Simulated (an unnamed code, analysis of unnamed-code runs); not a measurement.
# V_As (site 1) in monolayer As2S3: energy, spin and levels

Question: what does V_As (site 1) cost in monolayer As2S3, which spin state does it take, and where do its states lie against the vacuum level? Model: a cell of 40 host atoms with 1 As taken out, with vacuum above and below.

Main program and level: unnamed code; plane-wave PAW DFT, PBE; supercells relaxed in a periodic cell with vacuum, the primitive cell and the final single points with the Coulomb interaction cut along the normal.

## 1. The starting structure

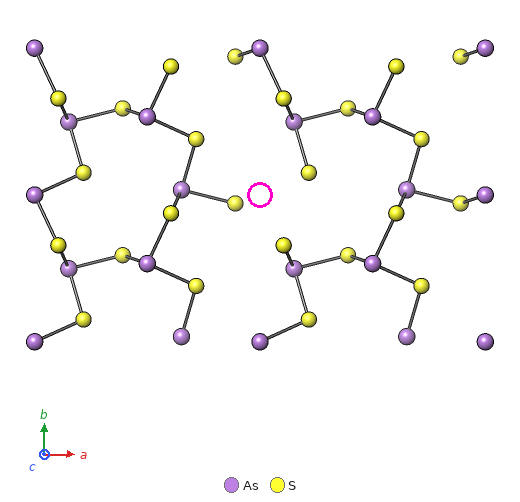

The starting structure, seen from above (arsenic purple, sulfur yellow). A ring marks the centre wherever it is empty. Bonds to atoms that aren't drawn are left out. Some periodic images of atoms are drawn too.

The cell holds 39 atoms: 15 As and 24 S. Its edges and angles: a = 18.182 Å, b = 11.845 Å, c = 32.000 Å, α = 90.0°, β = 90.0°, γ = 90.0°. It derives from As2S3 (As2S3 monolayer (from P-1)), repeated 2×2×1. Vacuum lies along c. Nearest the centre at fractional (0.499, 0.502, 0.524): S10 at 2.29 Å, S28 at 2.29 Å, S35 at 2.30 Å, S17 at 3.51 Å, As13 at 3.54 Å, As31 at 3.61 Å, As22 at 3.64 Å, S9 at 3.70 Å.

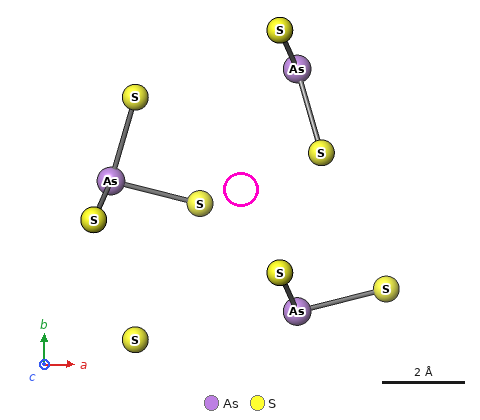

The atoms within 5 Å of the centre. A ring marks the centre wherever it is empty. Bonds to atoms that aren't drawn are left out.

Coordinates:

```xyz
39
Lattice="18.1815 0.0139 0.0000 -0.0095 11.8451 0.0000 0.0000 0.0000 32.0000" Properties=species:S:1:pos:R:3
As   -0.0152    0.0201   16.7830
As    1.3605    2.9664   15.2051
As    5.9064    0.2335   15.2100
As    4.5261    3.1768   16.7860
S     3.5369    3.5163   14.7459
S     1.9553    0.9193   16.0146
S     6.4997    2.2796   16.0229
S     0.9372    3.9122   17.2502
S     5.4812    5.2079   17.2544
S     8.0772    5.6080   14.7456
As   -0.0199    5.9427   16.7830
As    1.3557    8.8889   15.2051
As    5.9017    6.1561   15.2100
As    4.5214    9.0994   16.7860
S     3.5321    9.4388   14.7459
S     1.9505    6.8418   16.0146
S     6.4949    8.2021   16.0229
S     0.9325    9.8348   17.2502
S     5.4765   11.1305   17.2544
S     8.0725   11.5306   14.7456
As    9.0756    0.0271   16.7830
As   10.4512    2.9733   15.2051
As   14.9972    0.2405   15.2100
As   13.6169    3.1838   16.7860
S    12.6276    3.5233   14.7459
S    11.0460    0.9262   16.0146
S    15.5904    2.2866   16.0229
S    10.0280    3.9192   17.2502
S    14.5720    5.2149   17.2544
S    17.1680    5.6150   14.7456
As   10.4465    8.8959   15.2051
As   14.9924    6.1630   15.2100
As   13.6122    9.1064   16.7860
S    12.6229    9.4458   14.7459
S    11.0413    6.8488   16.0146
S    15.5857    8.2091   16.0229
S    10.0232    9.8418   17.2502
S    14.5672   11.1375   17.2544
S    17.1633   11.5376   14.7456
```

The cell's shortest repeat is 11.8 Å.

## 2. The perfect sheet

One layer is cut from the bulk crystal and relaxed, atoms and in-plane cell, with the Coulomb interaction cut along the normal so that the layer doesn't feel its images.

Contents of cell/input.yaml:

```yaml
crystal:
  lattice:
    - [8.956946, 0.0, 0.0]
    - [-0.00913, 5.814314, 0.0]
    - [0.0, 0.0, 26.493722]
  atoms:
    - { symbol: As, position: [0.0, 0.0, 0.5291524] }
    - { symbol: As, position: [0.150716, 0.4933482, 0.468796] }
    - { symbol: As, position: [0.6483166, 0.0479444, 0.4701356] }
    - { symbol: As, position: [0.4992306, 0.53913, 0.5306686] }
    - { symbol: S, position: [0.391134, 0.5932938, 0.453635] }
    - { symbol: S, position: [0.2185953, 0.146284, 0.4992604] }
    - { symbol: S, position: [0.7186971, 0.391284, 0.5020785] }
    - { symbol: S, position: [0.0988266, 0.6490728, 0.5457692] }
    - { symbol: S, position: [0.5991646, 0.8898466, 0.5470625] }
    - { symbol: S, position: [0.8870149, 0.9455365, 0.4529375] }
  periodic: [true, true, false]
basis:
  ecutwfc: 420
  xc_grid: 2
hamiltonian:
  xc: pbe
kpoints:
  mp_grid: { grid: [4, 6, 1] }
scf:
  occupations: { method: fermi_dirac, width: 0.02 }
  max_iter: 80
relax:
  f_tol: 0.005
  max_steps: 60
  cell: {}
output:
  forces: true
checkpoint:
  write: "../cell.run"
  compress: false
  write_wavefunctions: false
  write_every: 100000
```

On the command line:

```
$ dft run input.yaml --threads 4 --pin off --max-ram 9420MiB --backend cpu --events-out ev --progress --plain --runs-dir out
```

Numbers of over 12 decimals in the logs are rounded to 6 here.

What it wrote:

```text
[... repeated set-up lines and file paths are left out, and long positions are rounded to six places ...]
Warning: crystal.periodic: the lattice vector that does not repeat stood 0.000° off the slab's normal, 26.494 Å along it as the deck builds it. [...]
crystal.periodic: the lattice vector that does not repeat stood 0.000° off the slab's normal, 26.494 Å along it as the deck builds it. [...]
Engine: dft, aarch64-unknown-linux-gnu
Pseudopotentials: kind: paw
Pseudopotential: As, paw, valence charge 15, recommended cutoff 420 eV (normal), As.paw
Pseudopotential: S, paw, valence charge 6, recommended cutoff 420 eV (normal), S.paw
Functional definition: PBE
  parameter kappa = 0.804
  parameter beta = 0.066725
  exchange = pbe_x(kappa = kappa, mu = beta*pi^2/3)
  correlation = pbe_c(beta = beta)
Crystal: 10 atoms, lattice volume = 1499.207 Å³
Basis set: ecut = 420 eV, 29299 PW (Γ), exchange–correlation on 120×80×400 points (8 copies of the dense FFT grid, shifted against one another)
Bands: 58, of which v1, the nominal top of the filled ones, is band 48 counted from 1 (47 counted from 0)
Symmetry: 1 space group operations
Space group: P1 (ITA 1), of the structure as read, at distance tolerance 1.1e-4 Å
k-points: 14 of 24 (time reversal used)
Non-local potential: As, projectors of the file, l = 0: 2, l = 1: 2, l = 2: 3, l = 3: 1
Non-local potential: S, projectors of the file, l = 0: 2, l = 1: 2, l = 2: 2
PAW form: soft (Blöchl's): semilocal exchange-correlation on the pseudo side does not see the compensation charge
PAW one-centre angular grid: As, 590 points (default); XC on 64 Gauss nodes
PAW one-centre angular grid: S, 110 points (default); XC on 64 Gauss nodes
Initial density: superposition of atomic densities (neutral atoms: chi_scale 0, normalization atom), corrected by the library's trained network
Initial wavefunctions: pseudopotential atomic-orbital guess
Functional: x = pbe(κ = 0.804, μ = 0.219515), c = pbe(β = 0.066725)
SCF iter   1: F=—  HF=-24838.183017 eV  |F-HF|=—  |Δ(HF+E_count)|=         —  Δρ=1.29e-3  dr2=3.14e-2  ethr=1.77e-3  ⟨swp⟩=9.1  Hψ=3602  notcnv=0
preconditioner: auto → Resta (q_TF=auto, 1.726 Å⁻¹)  ε∞=1.6  [insulator: Δε(μ)=2.345 eV  Ē_g=9.020 eV  σ=0.020 eV  W_gap=1.00  n_scr=132 (ndim 8)  ℏωp=7.2 eV  f_vac=0.798  D(μ)=0.00/eV (n_scr^D=0)  ε∞_Penn≈1.6  vacuum switching on, ρ_ref=5.9e-3 e/Å³]
SCF iter   2: F=—  HF=-24838.178152 eV  |F-HF|=—  |Δ(HF+E_count)|=   4.86e-3  Δρ=6.51e-4  dr2=9.73e-3  ethr=3.27e-5  ⟨swp⟩=4.1  Hψ=1994  notcnv=0  defer=50
SCF iter   3: F=—  HF=-24838.178656 eV  |F-HF|=—  |Δ(HF+E_count)|=   5.04e-4  Δρ=3.47e-4  dr2=5.76e-3  ethr=1.01e-5  ⟨swp⟩=2.9  Hψ=1143  notcnv=0  defer=50
[...]
basis re-selected at this cell: Δ(F+E_penalty+E_count) = -5.987e-4 eV, ΔP = +0.001 N/m vs the last step (what re-selecting the basis moved, of the pressure what is left beyond the Pulay correction that the steps carried, after the strain that the cell walked [...]
SCF converged after 7 iterations
Free energy (F): -24838.223239 eV
Harris-Foulkes:  -24838.223239 eV  (|F-HF|=7.53e-10)
Internal energy: -24838.223239 eV  (E = F + TS)
E sigma→0 (E₀):  -24838.223239 eV
Fermi energy:    -4.615571 eV
--- Per-component energies (eV) ---
  E_band       = -2289.071060
  E_kinetic    = 1038.739652
  E_local      = -103404.083497  (includes V_loc(G=0)·N_el)
  E_nonlocal   = -2507.208547
  E_hartree    = 51257.730497
  E_xc         = -892.759204
  E_vxc        = -831.654695  (∫ρ·V_xc dr)
  E_paw        = -10941.495252  (= ΣΔE_a)
  E_vpaw       = 899.674879  (= ΣTr[D̂ρ^β])
  E_aug_tail   = 0.000037  (compensation charges beyond the density's cutoff)
  E_ewald      = 40610.853074
  E_smearing   = -0.000000  (= −TS)
  E_closure    = -0.000000  (closes the sum)
  Σ components = -24838.223239   (vs F -24838.223239, Δ=0.00e0)
--- Forces (eV/Å), atoms counted from 1 ---
  atom   1  As    -0.00204280    -0.00147224     0.00149378
  atom   2  As     0.00301197     0.00269171     0.00078374
  atom   3  As    -0.00025706    -0.00086584    -0.00295805
  atom   4  As    -0.00123870    -0.00070431     0.00192815
  atom   5  S     -0.00140934    -0.00089558    -0.00013677
  atom   6  S      0.00286534    -0.00124410    -0.00025745
  atom   7  S      0.00064613     0.00235610    -0.00129485
  atom   8  S      0.00040619     0.00088650    -0.00108113
  atom   9  S     -0.00053626    -0.00194580    -0.00001189
  atom  10  S     -0.00144676     0.00119438     0.00153373
  max |Σ_I F_I| component: 1.31e-6 eV/Å
--- 2D stress c σ (N/m, compression-positive) ---
       -0.001442       0.000060      -0.000000
        0.000060       0.001237       0.000000
       -0.000000       0.000000      -0.000000
  P = ½ c Tr σ = -0.0001 N/m
--- Relaxed structure (7 steps of the walk, 7 accepted, 1 SCFs on fresh bases) ---
  F+E_penalty+E_count = -24838.22323907 eV   max|allowed force component| = 3.012e-3 eV/Å   (the final SCF, on the basis selected at the relaxed cell)
  cell:  # Å, volume = 1549.9332 Å³
    - [9.090769, 0.0069726, 0]
    - [-0.00474021, 5.922553, 0]
    - [0, 0, 28.7874431665]
  atoms:
    - { symbol: As, position: [-0.001665, 0.003398, 0.487253] }
    - { symbol: As, position: [0.149916, 0.500680, 0.432439] }
    - { symbol: As, position: [0.649735, 0.038663, 0.432611] }
    - { symbol: As, position: [0.498162, 0.535812, 0.487356] }
    - { symbol: S, position: [0.389369, 0.593253, 0.416490] }
    - { symbol: S, position: [0.215163, 0.154960, 0.460560] }
    - { symbol: S, position: [0.715174, 0.384057, 0.460847] }
    - { symbol: S, position: [0.103437, 0.660442, 0.503483] }
    - { symbol: S, position: [0.603401, 0.878628, 0.503627] }
    - { symbol: S, position: [0.889003, 0.945848, 0.416480] }
```

Elapsed: 3.6 min, on 4 threads of Arm Neoverse V1, shared host; peak memory 2.5 GiB; 14 min of CPU time.

The in-plane vectors went from 8.957 and 5.814 Å, as in the bulk, to 9.091 and 5.923 Å; the layer is 2.51 Å thick between its outer atoms.

## 3. Does the sheet stay flat and symmetric?

The defect-free supercell is relaxed from atoms displaced by 0.08 Å at random. A buckling or a charge-density wave of the sheet itself would otherwise be counted to the defect.

Contents of pristine.relax/input.yaml:

```yaml
crystal:
  lattice:
    - [18.1815384758, 0.013945203, 0.0]
    - [-0.0094804253, 11.8451069063, 0.0]
    - [0.0, 0.0, 15.0]
  atoms:
    - { symbol: As, position: [-0.0008324678, 0.0016992224, 0.5522005963] }
    - { symbol: As, position: [0.0749580897, 0.2503400819, 0.4470042945] }
    - { symbol: As, position: [0.324867479, 0.0193313869, 0.4473334293] }
    - { symbol: As, position: [0.2490809438, 0.2679059094, 0.5523974026] }
[... 30 atom lines left out ...]
    - { symbol: S, position: [0.694684518, 0.7966262827, 0.4163942231] }
    - { symbol: S, position: [0.6075815473, 0.577479788, 0.5009721933] }
    - { symbol: S, position: [0.8575867567, 0.6920285082, 0.5015234998] }
    - { symbol: S, position: [0.5517184894, 0.8302209923, 0.5833490661] }
    - { symbol: S, position: [0.8017007439, 0.9393138641, 0.5836255156] }
    - { symbol: S, position: [0.9445017499, 0.9729241142, 0.4163744844] }
basis:
  ecutwfc: 420
  xc_grid: 2
hamiltonian:
  xc: pbe
kpoints:
  mp_grid: { grid: [1, 1, 1] }
scf:
  occupations: { method: fermi_dirac, width: 0.01 }
  max_iter: 80
output:
  forces: true
relax:
  f_tol: 0.015
  max_steps: 100
  random_displacement: { amplitude: 0.08, seed: 192 }
```

What it wrote:

```text
[...]
Crystal: 40 atoms, lattice volume = 3230.436 Å³
Basis set: ecut = 420 eV, 63153 PW (Γ), exchange–correlation on 250×160×216 points (8 copies of the dense FFT grid, shifted against one another)
Bands: 232, of which v1, the nominal top of the filled ones, is band 192 counted from 1 (191 counted from 0)
Symmetry: 1 space group operations
k-points: 1
[...]
SCF iter   1: F=—  HF=-99351.895039 eV  |F-HF|=—  |Δ(HF+E_count)|=         —  Δρ=1.84e-3  dr2=1.58e-1  ethr=1.77e-3  ⟨swp⟩=7.0  Hψ=841  notcnv=0  defer=22
[...]
SCF iter   7: F=-99351.876883 eV  HF=-99351.876884 eV  |F-HF|=6.87e-7  |Δ(HF+E_count)|=   6.01e-7  Δρ=6.12e-6  dr2=2.80e-6  ethr=1.46e-9  ⟨swp⟩=3.0  Hψ=728  notcnv=0
SCF 1 converged in 7 iterations: F = -99351.876883 eV  dr2 = 2.80e-6
[...]
- { symbol: S, position: [0.356938, 0.191785, 0.499660] }
    - { symbol: S, position: [0.051968, 0.329627, 0.581790] }
    - { symbol: S, position: [0.302001, 0.439000, 0.580823] }
    - { symbol: S, position: [0.446604, 0.474454, 0.415762] }
    - { symbol: As, position: [-0.000708, 0.502262, 0.552392] }
    - { symbol: As, position: [0.075093, 0.750064, 0.445937] }
    - { symbol: As, position: [0.326035, 0.517939, 0.444617] }
    - { symbol: As, position: [0.249918, 0.765700, 0.550702] }
    - { symbol: S, position: [0.195194, 0.793606, 0.414861] }
    - { symbol: S, position: [0.107405, 0.576975, 0.500832] }
[...]
- { symbol: As, position: [0.498390, 0.501053, 0.553373] }
    - { symbol: As, position: [0.574652, 0.749742, 0.449418] }
    - { symbol: As, position: [0.824393, 0.520244, 0.448695] }
    - { symbol: As, position: [0.748997, 0.769009, 0.554522] }
[...]
- { symbol: S, position: [0.857097, 0.692817, 0.504263] }
    - { symbol: S, position: [0.551455, 0.831649, 0.584788] }
    - { symbol: S, position: [0.802300, 0.941335, 0.582906] }
    - { symbol: S, position: [0.945248, 0.973987, 0.414713] }
[key lines of the parts left out:]
SCF converged after 3 iterations
Free energy (F): -99353.113549 eV
Fermi energy:    -1.382531 eV
```

Wall time 80 s (4 threads); peak memory 2.6 GiB; 5.2 min of CPU time.

At the zone centre alone the symmetric supercell lies within 6 meV an atom of the primitive cell's dense mesh.

It ends 0.006 eV below the symmetric cell, so the symmetric sheet is kept as the host.

## 4. Band edges against the vacuum level

With the interaction cut along the normal, the potential far from the sheet is the zero of energy, so band edges and defect states of different cells share one scale, as long as a cell has no dipole along the normal.

Contents of host/input.yaml:

```yaml
crystal:
  lattice:
    - [9.0907692379, 0.0069726015, 0.0]
    - [-0.0047402126, 5.9225534531, 0.0]
    - [0.0, 0.0, 32.0]
  atoms:
    - { symbol: As, position: [-0.0016649355, 0.0033984448, 0.5244690295] }
    - { symbol: As, position: [0.1499161793, 0.5006801638, 0.4751582631] }
    - { symbol: As, position: [0.6497349581, 0.0386627739, 0.475312545] }
    - { symbol: As, position: [0.4981618876, 0.5358118188, 0.5245612825] }
    - { symbol: S, position: [0.3893690361, 0.5932525653, 0.4608097921] }
    - { symbol: S, position: [0.2151630946, 0.154959576, 0.5004557156] }
    - { symbol: S, position: [0.7151735135, 0.3840570163, 0.5007141405] }
    - { symbol: S, position: [0.1034369788, 0.6604419847, 0.5390698747] }
    - { symbol: S, position: [0.6034014877, 0.8786277282, 0.5391994604] }
    - { symbol: S, position: [0.8890034998, 0.9458482283, 0.4608005396] }
  periodic: [true, true, false]
basis:
  ecutwfc: 420
  xc_grid: 2
hamiltonian:
  xc: pbe
kpoints:
  mp_grid: { grid: [2, 2, 1] }
  band_path: { path: [VBM, CBM], npoints: 1 }
scf:
  occupations: { method: fixed }
  max_iter: 80
output:
  forces: true
  eigenvalues: true
  write_potential: true
  volumetric_format: npy
```

What it wrote:

```text
[...]
Crystal: 10 atoms, lattice volume = 1722.899 Å³
Basis set: ecut = 420 eV, 33595 PW (Γ), exchange–correlation on 128×80×432 points (8 copies of the dense FFT grid, shifted against one another)
Bands: 58, of which v1, the nominal top of the filled ones, is band 48 counted from 1 (47 counted from 0)
Symmetry: 1 space group operations
[...]
k-points: 4
[...]
SCF iter   1: F=—  HF=-24838.278476 eV  |F-HF|=—  |Δ(HF+E_count)|=         —  Δρ=1.25e-3  dr2=3.20e-2  ethr=1.77e-3  ⟨swp⟩=6.2  Hψ=888  notcnv=0  defer=29
[...]
SCF iter   8: F=-24838.276816 eV  HF=-24838.276816 eV  |F-HF|=1.83e-9  |Δ(HF+E_count)|=   1.14e-7  Δρ=1.50e-6  dr2=8.11e-8  ethr=1.04e-10  ⟨swp⟩=26.0  Hψ=2417  notcnv=0
SCF 1 converged in 8 iterations: F = -24838.276816 eV  dr2 = 8.11e-8
[...]
NSCF: frozen V_eff on 20 k-points
[...]
WARN: The output density's exchange-correlation potential varies sharply where the density is thin. Do not read a vacuum level from v_tot or v_xc, or from such a field of the output density. [...]
SCF converged after 8 iterations
Free energy (F): -24838.276816 eV
[...]
Internal energy: -24838.276816 eV  (E = F + TS)
E sigma→0 (E₀):  -24838.276816 eV
Fermi energy:    -5.793676 eV
[...]
--- Forces (eV/Å), atoms counted from 1 ---
  atom   1  As     0.01489661     0.05484474    -0.01327309
  atom   2  As    -0.01776412     0.04140959     0.00088317
  atom   3  As    -0.02091853    -0.03923035    -0.00297049
  atom   4  As     0.01531423    -0.05712649    -0.01252002
  atom   5  S      0.01484724    -0.02309795     0.00430291
  atom   6  S     -0.02003069    -0.05350417     0.02312058
  atom   7  S     -0.02196881     0.05441461     0.02186437
  atom   8  S      0.01100488    -0.02565588    -0.01410762
  atom   9  S      0.00983016     0.02459095    -0.01302713
  atom  10  S      0.01477042     0.02336518     0.00571319
  max |Σ_I F_I| component: 1.86e-5 eV/Å
--- Band table (eV) ---
[...]
[... further k-points left out ...]
  ° read free of the cell's end (the report's vacuum.weakly_bound_levels)
```

Elapsed: 2.9 min, on 4 threads; peak memory 3.1 GiB.

The band edges were searched for over the zone, on the density of this mesh. The valence top lies 5.77 eV and the conduction bottom 3.48 eV below the vacuum level: a gap of 2.29 eV.

(Part 1 of 3 ends here.)

[Logs are printed without paths, hosts, clocks, repeated set-up lines and the standing remarks that a program may print on its own settings, such as how far it seeks lower states.]

[Hosts, paths, dates, database ids (printed as entryN), source tags and the programs' standing remarks are cut or masked in the printed files.]

[Maps of the electrostatic potential energy from the unnamed code leave out the sawtooth potential of an applied field or a dipole correction, so their vacuum need not be flat.]
